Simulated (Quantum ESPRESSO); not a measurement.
**Energy of Sc₂C along an even scaling of the cell**

System: Sc₂C (3 atoms in the cell).
Method: Kohn-Sham DFT of a periodic cell, PBE, SSSP 1.3 efficiency PBE, no spin polarisation (Quantum ESPRESSO 7.5).

The 7 runs differ only in the geometry, by an even scaling of the cell at fixed fractional positions. The structure derives from a Materials Project entry.

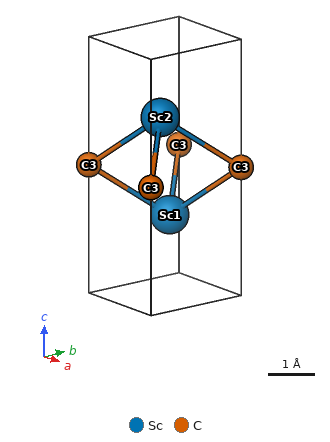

Figure 1. The structure of run 4 (ball-and-stick view of the cell of the calculation, seen slightly off an axis; atoms are numbered from 1 in the order of the input).

**Input of run 4**
```
&CONTROL
  calculation = 'scf'
  prefix = 'pwscf'
  outdir = './tmp'
  pseudo_dir = './pseudo'
  tprnfor = .true.
  tstress = .true.
  disk_io = 'nowf'
/
&SYSTEM
  ibrav = 0
  nat = 3
  ntyp = 2
  ecutwfc = 60
  ecutrho = 440
  nbnd = 20
  occupations = 'smearing'
  smearing = 'fd'
  degauss = 0.00367493
/
&ELECTRONS
  conv_thr = 6d-10
  electron_maxstep = 120
  mixing_beta = 0.5
/
ATOMIC_SPECIES
Sc    44.9559 Sc_ONCV_PBE-1.0.oncvpsp.upf
C     12.0110 C.pbe-n-kjpaw_psl.1.0.0.UPF
CELL_PARAMETERS angstrom
   3.3328371529    0.0000000000    0.0000000000
  -1.6664185764    2.8863216411    0.0000000000
   0.0000000000    0.0000000000    5.6498681600
ATOMIC_POSITIONS crystal
Sc     0.3333333333    0.6666666667    0.2824363300
Sc     0.6666666667    0.3333333333    0.7175636700
C      0.0000000000    0.0000000000    0.5000000000
K_POINTS automatic
9 9 5 0 0 0
```

Command:
```bash
OMP_NUM_THREADS=1 pw.x -in pw.in > pw.out
```

Lattice vectors (Å) and fractional positions of run 4:
```
   3.332837    0.000000    0.000000
  -1.666419    2.886322    0.000000
   0.000000    0.000000    5.649868
Sc  0.333333  0.666667  0.282436
Sc  0.666667  0.333333  0.717564
C   0.000000  0.000000  0.500000
```

Run 3 differs from it as follows:
```diff
-   3.3328371529    0.0000000000    0.0000000000
-  -1.6664185764    2.8863216411    0.0000000000
-   0.0000000000    0.0000000000    5.6498681600
+   3.3104684443    0.0000000000    0.0000000000
+  -1.6552342221    2.8669497712    0.0000000000
+   0.0000000000    0.0000000000    5.6119484392
```

**Results, with one run withheld**

```csv
run,volume per atom (Å³),"free energy per atom, from the lowest run given (meV)",pressure (GPa)
1,17.030,21.50,6.90
2,17.392,8.83,4.27
3,17.754,?,?
4,18.117,0.00,−0.29
5,18.479,2.84,−2.27
6,18.841,9.94,−4.06
7,19.204,20.91,−5.68
```

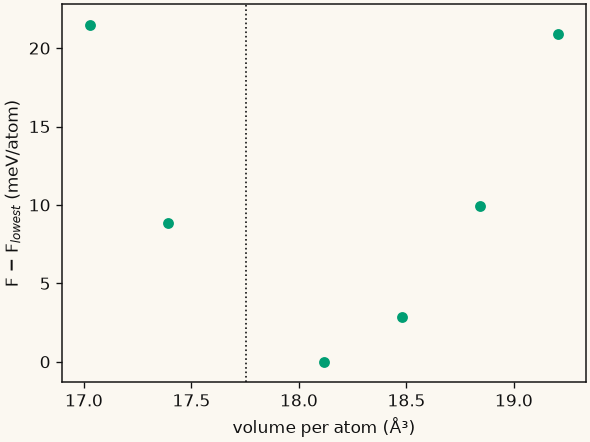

Figure 2. Free energy per atom of the runs given; the dotted line marks run 3.

Fit the runs given and predict run 3.

A cubic polynomial in V^(−2/3) (the Birch–Murnaghan form), fitted to the 6 runs given, misses them by at most 0.01 meV per atom. With x = V^(−2/3) − 0.14479 Å⁻², it reads F = 0.073301 − 528.48 x + 6.2888e+05 x² − 3.4946e+05 x³ (meV per atom). At run 3 it gives 1.84 meV per atom, and the run itself gives 1.84. The slope of the fit gives a pressure −dF/dV of 1.92 GPa there, and the run prints 1.88 GPa. The fit has its minimum at 18.072 Å³ per atom, where V d²F/dV² gives 104 GPa. Cell shape and fractional positions are held, so this is the stiffness under even scaling; the relaxed bulk modulus wasn't computed.

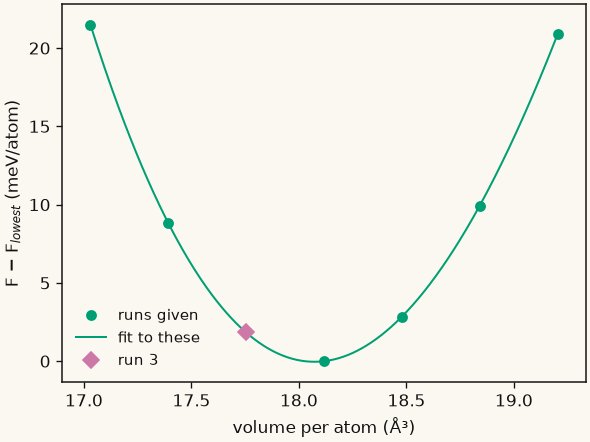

Figure 3. The fit and the withheld run.

**Some lines of the output (run 3)**
```
[...]
     total energy              =    -202.26682843 Ry
     total energy              =    -202.26822363 Ry
     total energy              =    -202.26779677 Ry
     total energy              =    -202.26815526 Ry
     total energy              =    -202.26817967 Ry
     total energy              =    -202.26818257 Ry
     total energy              =    -202.26818327 Ry
     total energy              =    -202.26818323 Ry
     total energy              =    -202.26818332 Ry
     the Fermi energy is     9.8567 ev
!    total energy              =    -202.26818332 Ry
     The total energy is F=E-TS. E is the sum of the following terms:
     Computing stress (Cartesian axis) and pressure
          total   stress  (Ry/bohr**3)                   (kbar)     P=       18.80
```

Timing: 7 timed runs behind this (PBE single point; inputs of 3 atoms) needed 49 to 76 s of wall time each (median 58 s), on one thread of Intel Xeon Platinum 8488C (Sapphire Rapids). The hosts were shared with other jobs.
